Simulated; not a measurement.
# Band structure of MgO

Periclase (MgO), cubic, space group Fm3̄m (No. 225); a = 4.254 Å. The plot shows bands taken from a PBE calculation by the program (a plane-wave cutoff of 420 eV and 10 × 10 × 10 k-points). Dots are the computed points. Zero is the top of the valence band.

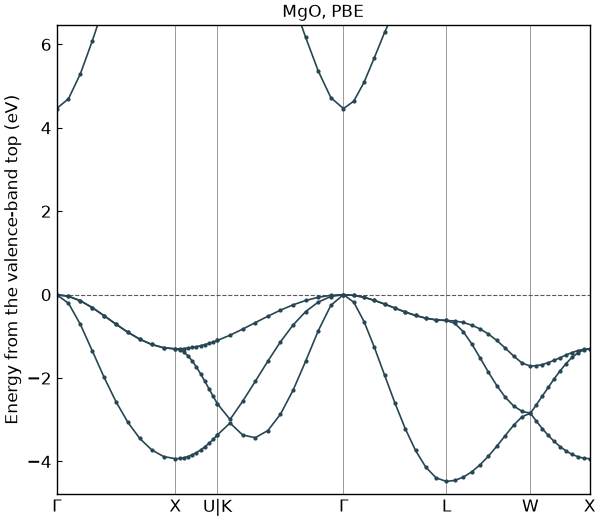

Both band edges lie at Γ on this path. The gap is 4.46 eV and direct on this path, to within 0.01 eV. The top valence bands (3 of them) reach down to −4.5 eV. PBE as a rule gives too small a gap, so the measured one is probably larger.

Run time: 3.8 s on 1 × NVIDIA H100 80GB HBM3 (shared by up to 6 runs) with 3 threads of AMD EPYC 7R13 (Zen 3), shared host (SCF and bands, PBE, MgO, 2 atoms, k-mesh 10×10×10, cutoff 420 eV).
